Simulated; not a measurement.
**Mg2H (doublet): correlated methods under varied settings at angle Mg2–Mg1–H3 = 180.0°**

Aim: run Mg2H (doublet) at one geometry under a spread of methods and options, and see what each costs and gives.

Method: the settings change from run to run; program: unnamed code, Gaussian basis.

22 further runs of the same task are left out: 12 for a known fault of the program, 8 that didn't finish, 2 set aside as unsound or not needed. Runs told in other sessions of the task aren't counted.

## (1) The system

The geometry derives from a PBE0/def2-TZVP stationary point (not a proven minimum). One angle is set to the value named; bond lengths are kept.

3 atoms, charge 0, spin multiplicity 2.

Atoms are counted from 1 here; the program's logs count them from 0.

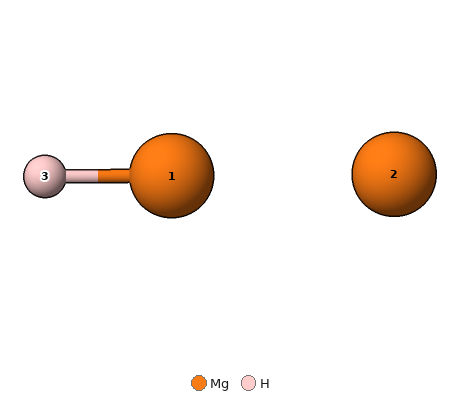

The geometry (magnesium orange, hydrogen pink); atoms are numbered from 1 in the order of the file.

## (2) HF (UHF)/pcseg-2

Contents of in.yaml:

```yaml
crystal:
  periodic: [false, false, false]
  atoms:
    - {symbol: Mg, position_ang: [0.000000, 0.000000, 0.437459]}
    - {symbol: Mg, position_ang: [0.000000, 0.000000, -2.610772]}
    - {symbol: H, position_ang: [0.000000, 0.000000, 2.173313]}
basis:
  gaussian: {orbitals: pcseg-2}
magnetization: {spin_polarized: true, initial_magnetization: 1}
hamiltonian: {xc: hf}
scf: {lower_state_search: light}
output: {forces: true, orbitals: {seedname: orbitals}}
```

Launch:

```sh
dft run in.yaml --threads 1 --pin off --events-out ev --progress --plain --max-ram 2393MiB
```

Output:

```text
Functional definition: HF
  name "HF"
  cite "Fock, Z. Phys. 61, 126 (1930) doi:10.1007/BF01340294"
  parent pbe
  exchange = exact_x
  correlation = 0
407 factors; integrals over basis functions are off by at most 8.2e-4 eV
mean field evaluation 1: about -10876.9773 eV, gradient 5.4e0 eV
mean field evaluation 2: about -10877.0004 eV, gradient 5.5e0 eV
mean field evaluation 4: about -10877.8302 eV, gradient 1.2e0 eV
mean field evaluation 8: about -10877.9494 eV, gradient 1.6e-1 eV
mean field evaluation 16: about -10874.6895 eV, gradient 7.9e0 eV
mean field evaluation 32: about -10877.6648 eV, gradient 1.2e0 eV
mean field evaluation 64: about -10877.9510 eV, gradient 7.5e-2 eV
mean field -10877.95142093 eV, -399.7573413790 hartree, gradient 2.5e-5 eV, S^2 0.790387; 0 other end points of the search recorded, 0 dependent functions left out
the calculation of the forces begins
reference -10877.95142093 eV, -399.7573413790 hartree; 13, 12 occupied and 39, 40 virtual orbitals, 407 factors
Total energy: -10877.95142093 eV, -399.7573413790 hartree
Atom 0 at     0.000000     0.000000     0.437459 Å, force    -0.000000     0.000000     0.070104 eV/Å
Atom 1 at     0.000000     0.000000    -2.610772 Å, force     0.000000    -0.000000    -0.034805 eV/Å
Atom 2 at     0.000000     0.000000     2.173313 Å, force     0.000000    -0.000000    -0.035299 eV/Å
Dipole moment:    -0.000000     0.000000    -0.316236 e Å
```

Wall time 0.6 s (1 thread of Arm Neoverse V1, shared host).

From the report: ⟨S²⟩ of the determinant 0.790 (pure doublet: 0.75).

## (3) BCCD(T) on ROHF/STO-3G

Contents of in.yaml:

```yaml
crystal:
  periodic: [false, false, false]
  atoms:
    - {symbol: Mg, position_ang: [0.000000, 0.000000, 0.437459]}
    - {symbol: Mg, position_ang: [0.000000, 0.000000, -2.610772]}
    - {symbol: H, position_ang: [0.000000, 0.000000, 2.173313]}
basis:
  gaussian: {orbitals: STO-3G}
magnetization: {spin_polarized: false, initial_magnetization: 1}
correlation: {method: bccd_t, electrons: outside_noble_gas}
accuracy: high
scf: {lower_state_search: off}
```

The command is unchanged.

Output, shortened:

```text
Functional definition: HF
  name "HF"
  cite "Fock, Z. Phys. 61, 126 (1930) doi:10.1007/BF01340294"
  parent pbe
[...]
297 factors; integrals over basis functions are off by at most 1.6e-8 eV
[...]
mean field -10737.19698443 eV, -394.5847112445 hartree, gradient 1.9e-8 eV, S^2 0.750000; 0 other end points of the search recorded, 0 dependent functions left out
10 core orbitals not correlated: weight in the atoms' cores, before any rotation towards them, 1.000 or more for the frozen orbitals, at most 0.000 for the correlated occupied ones
reference -10737.19698443 eV, -394.5847112445 hartree; 3, 2 occupied and 6, 7 virtual orbitals, 297 factors
second order -0.90772737 eV of doubles, -0.05052105 eV of singles
cycle   1  -1.36011721 eV  change   -4.0e-1 eV  update   7.4e-2
[...]
cycle  24  -1.63431658 eV  change   2.9e-10 eV  update  1.5e-10
perturbative correction -0.01116467 eV, -0.0004102940 hartree
Total energy: -10738.84246569 eV, -394.6451815651 hartree
Checks for a lower state left out: stability, starts, cluster_reference, orbital_swaps, neighbouring_geometries, increment
```

It took 0.3 s on 1 thread of Arm Neoverse V1, shared host.

From the report: correlation -1.6455 eV; largest double amplitude 0.11.

## (4) MRCISD+Q(relaxed)(1,5)/cc-pVDZ

Contents of in.yaml:

```yaml
crystal:
  periodic: [false, false, false]
  atoms:
    - {symbol: Mg, position_ang: [0.000000, 0.000000, 0.437459]}
    - {symbol: Mg, position_ang: [0.000000, 0.000000, -2.610772]}
    - {symbol: H, position_ang: [0.000000, 0.000000, 2.173313]}
basis:
  gaussian: {orbitals: cc-pVDZ}
magnetization: {spin_polarized: false, initial_magnetization: 1}
correlation: {method: fic_mrcisd_q_relaxed, electrons: outside_noble_gas, active_space: {window: {electrons: 1, orbitals: 5}, states: [{multiplicity: 2, weights: [1, 0.5, 1]}]}}
```

Launched as before.

Output, shortened:

```text
Functional definition: HF
  name "HF"
  cite "Fock, Z. Phys. 61, 126 (1930) doi:10.1007/BF01340294"
  parent pbe
[...]
725 factors; integrals over basis functions are off by at most 1.5e-7 eV
[...]
mean field -10878.05935806 eV, -399.7613079953 hartree, gradient 3.2e-6 eV, S^2 0.750000; 2 other end points of the search recorded, 0 dependent functions left out
reference -10878.05935806 eV, -399.7613079953 hartree; 13, 12 occupied and 28, 29 virtual orbitals, 725 factors
state -10877.99842001 eV, -399.7590685634 hartree
state -10876.72807798 eV, -399.7123843547 hartree
state -10876.72807798 eV, -399.7123843547 hartree
contracted CI cycle   1: correlation 0.00000000 eV, 0.0000000000 hartree, residual 8.04e0 eV
contracted CI cycle   2: correlation -1.88587556 eV, -0.0693046486 hartree, residual 1.47e0 eV
contracted CI cycle   3: correlation -1.97399347 eV, -0.0725429222 hartree, residual 4.78e-1 eV
[...]
contracted CI cycle   5: correlation -2.04435456 eV, -0.0751286443 hartree, residual 1.02e-1 eV
contracted CI cycle   6: correlation -2.04490010 eV, -0.0751486927 hartree, residual 4.18e-2 eV
contracted CI cycle   7: correlation -2.04497941 eV, -0.0751516073 hartree, residual 1.74e-2 eV
contracted CI cycle   8: correlation -2.04498983 eV, -0.0751519901 hartree, residual 6.82e-3 eV
contracted CI cycle   9: correlation -2.04499154 eV, -0.0751520529 hartree, residual 2.41e-3 eV
contracted CI cycle  10: correlation -2.04499177 eV, -0.0751520613 hartree, residual 9.36e-4 eV
state -10876.72807798 eV, -399.7123843547 hartree; corrected -10879.01275892 eV, -399.7963448305 hartree
state -10876.72807798 eV, -399.7123843547 hartree; corrected -10879.01275892 eV, -399.7963448305 hartree
an earlier search ended where averaged states of different weights were degenerate, so these states were given the mean of their weights and the orbitals were optimised with it
WARN: 2 active orbitals are nearly empty or full. The corrections depend on them more than the energy does, and are more stable in an active space without them
Total energy: -10879.47819454 eV, -399.8134492742 hartree
```

Run time: 2.9 s. Hardware: 1 thread of Arm Neoverse V1, shared host.

From the report: 1 determinant; active occupations (of the averaged states) 0.40, 0.30, 0.30, 0.00, 0.00. The report marks this result as in doubt.

## (5) NEVPT2(5,3)/cc-pVDZ

Contents of in.yaml:

```yaml
crystal:
  periodic: [false, false, false]
  atoms:
    - {symbol: Mg, position_ang: [0.000000, 0.000000, 0.437459]}
    - {symbol: Mg, position_ang: [0.000000, 0.000000, -2.610772]}
    - {symbol: H, position_ang: [0.000000, 0.000000, 2.173313]}
basis:
  gaussian: {orbitals: cc-pVDZ}
magnetization: {spin_polarized: false, initial_magnetization: 1}
hamiltonian: {pseudopotentials: {relativity: scalar}}
correlation: {method: sc_nevpt2, electrons: all, active_space: {window: {electrons: 5, orbitals: 3}}}
```

Same command.

Output:

```text
Functional definition: HF
  name "HF"
  cite "Fock, Z. Phys. 61, 126 (1930) doi:10.1007/BF01340294"
  parent pbe
  exchange = exact_x
  correlation = 0
370 factors; integrals over basis functions are off by at most 1.1e-3 eV
mean field evaluation 1: about -10892.4549 eV, gradient 5.5e0 eV
mean field evaluation 2: about -10892.4925 eV, gradient 5.6e0 eV
mean field evaluation 4: about -10893.1522 eV, gradient 1.0e0 eV
mean field evaluation 8: about -10893.2523 eV, gradient 4.6e-1 eV
mean field evaluation 16: about -10893.2813 eV, gradient 1.7e-6 eV
mean field -10893.28129117 eV, -400.3207037193 hartree, gradient 2.3e-6 eV, S^2 0.750000; 2 other end points of the search recorded, 0 dependent functions left out
reference -10893.28129117 eV, -400.3207037193 hartree; 13, 12 occupied and 28, 29 virtual orbitals, 370 factors
state -10893.28129117 eV, -400.3207037193 hartree
state -10893.28129117 eV, -400.3207037193 hartree; corrected -10894.63089895 eV, -400.3703008905 hartree
Total energy: -10894.63089895 eV, -400.3703008905 hartree
Relativity: scalar
```

It took 0.42 s on 1 thread of Arm Neoverse V1, shared host.

From the report: 3 determinants; active occupations 2.00, 2.00, 1.00.

## (6) CCSD/6-31G

Contents of in.yaml:

```yaml
crystal:
  periodic: [false, false, false]
  atoms:
    - {symbol: Mg, position_ang: [0.000000, 0.000000, 0.437459]}
    - {symbol: Mg, position_ang: [0.000000, 0.000000, -2.610772]}
    - {symbol: H, position_ang: [0.000000, 0.000000, 2.173313]}
basis:
  gaussian: {orbitals: 6-31G}
magnetization: {spin_polarized: true, initial_magnetization: 1}
hamiltonian: {xc: {name: B3LYP}}
correlation: {method: ccsd, electrons: all}
output: {forces: true}
```

Same command.

Output, shortened:

```text
Functional definition: B3LYP
  name "B3LYP"
  cite "Stephens, Devlin, Chabalowski & Frisch, J. Phys. Chem. 98, 11623 (1994) doi:10.1021/j100096a001"
  cite "Becke, Phys. Rev. A 38, 3098 (1988) doi:10.1103/PhysRevA.38.3098"
  cite "Lee, Yang & Parr, Phys. Rev. B 37, 785 (1988) doi:10.1103/PhysRevB.37.785"
  cite "Vosko, Wilk & Nusair, Can. J. Phys. 58, 1200 (1980) doi:10.1139/p80-159"
[...]
296 factors; integrals over basis functions are off by at most 9.8e-5 eV
[...]
mean field -10904.09023561 eV, -400.7179251009 hartree, gradient 6.3e-6 eV, S^2 0.759674; 0 other end points of the search recorded, 0 dependent functions left out
reference -10877.04500824 eV, -399.7240313271 hartree; 13, 12 occupied and 15, 16 virtual orbitals, 296 factors
second order -1.12375513 eV of doubles, -0.16873931 eV of singles
cycle   1  -1.55461641 eV  change   -2.6e-1 eV  update   6.9e-2
[...]
cycle  14  -1.74782303 eV  change    4.5e-7 eV  update   5.3e-7
[...]
Total energy: -10878.79283128 eV, -399.7882626389 hartree
Atom 0 at     0.000000     0.000000     0.437459 Å, force     0.000000    -0.000000    -0.196869 eV/Å
Atom 1 at     0.000000     0.000000    -2.610772 Å, force    -0.000000    -0.000000    -0.210508 eV/Å
Atom 2 at     0.000000     0.000000     2.173313 Å, force    -0.000000    -0.000000     0.407377 eV/Å
Dipole moment:     0.000000     0.000000    -0.235062 e Å
```

It took 4 s on 1 thread of Arm Neoverse V1, shared host.

From the report: ⟨S²⟩ of the determinant 0.760 (pure doublet: 0.75); correlation -1.7478 eV; T1 0.011; largest double amplitude 0.09. The orbitals are Kohn-Sham ones, so correlation energy and T1 don't compare with those on Hartree-Fock orbitals.

## (7) BCCD(T)/cc-pVDZ

Contents of in.yaml:

```yaml
crystal:
  periodic: [false, false, false]
  atoms:
    - {symbol: Mg, position_ang: [0.000000, 0.000000, 0.437459]}
    - {symbol: Mg, position_ang: [0.000000, 0.000000, -2.610772]}
    - {symbol: H, position_ang: [0.000000, 0.000000, 2.173313]}
basis:
  gaussian: {orbitals: cc-pVDZ}
magnetization: {spin_polarized: false, initial_magnetization: 1}
hamiltonian: {xc: {name: PBE0}, pseudopotentials: {relativity: scalar}}
correlation: {method: bccd_t, electrons: all, diis_vectors: 12}
```

Launched as before.

Output, shortened:

```text
Functional definition: PBE0
  name "PBE0"
  cite "Adamo & Barone, J. Chem. Phys. 110, 6158 (1999) doi:10.1063/1.478522"
  cite "Perdew, Burke & Ernzerhof, Phys. Rev. Lett. 77, 3865 (1996) doi:10.1103/PhysRevLett.77.3865"
  parent pbe
[...]
370 factors; integrals over basis functions are off by at most 1.1e-3 eV
[...]
mean field -10913.09164067 eV, -401.0487206353 hartree, gradient 1.0e-6 eV, S^2 0.750000; 0 other end points of the search recorded, 0 dependent functions left out
[...]
reference -10893.09665955 eV, -400.3139186325 hartree; 13, 12 occupied and 28, 29 virtual orbitals, 370 factors
second order -1.73045518 eV of doubles, -0.16619934 eV of singles
cycle   1  -2.23233830 eV  change   -3.4e-1 eV  update   6.6e-2
[...]
cycle  10  -2.40732680 eV  change    2.2e-5 eV  update   2.0e-5
perturbative correction -0.04636774 eV, -0.0017039832 hartree
Total energy: -10895.55035410 eV, -400.4040902439 hartree
Relativity: scalar
```

Wall time 4.5 s (1 thread of Arm Neoverse V1, shared host).

From the report: correlation -2.4537 eV; largest double amplitude 0.07.

## (8) All runs side by side

 † marks a result that the program doubts.

```
                                                    level         correlated  functions  energy (eV)    time
                                         HF (UHF)/pcseg-2                            52  -10877.9514   0.6 s
                                   BCCD(T) on ROHF/STO-3G  outside noble gas         19  -10738.8425   0.3 s
MRCISD+Q(relaxed)(1,5)/cc-pVDZ (mean of several states) †  outside noble gas         41  -10879.4782   2.9 s
                     NEVPT2(5,3)/cc-pVDZ (relativity set)                all         41  -10894.6309  0.42 s
                           CCSD/6-31G (on B3LYP orbitals)                all         28  -10878.7928     4 s
       BCCD(T)/cc-pVDZ (on PBE0 orbitals, relativity set)                all         41  -10895.5504   4.5 s
```

## (9) Outcome

| quantity | value |
| --- | --- |
| runs | 6 |
| quickest | BCCD(T) on ROHF/STO-3G, 0.3 s |
| slowest | BCCD(T)/cc-pVDZ (on PBE0 orbitals, relativity set), 4.5 s |

What this shows: Total energies in different bases, with other cores or another treatment of relativity can't be set against each other. BCCD(T)/cc-pVDZ (on PBE0 orbitals, relativity set) took 15 times as long as BCCD(T) on ROHF/STO-3G; the jobs differ in more than the method.
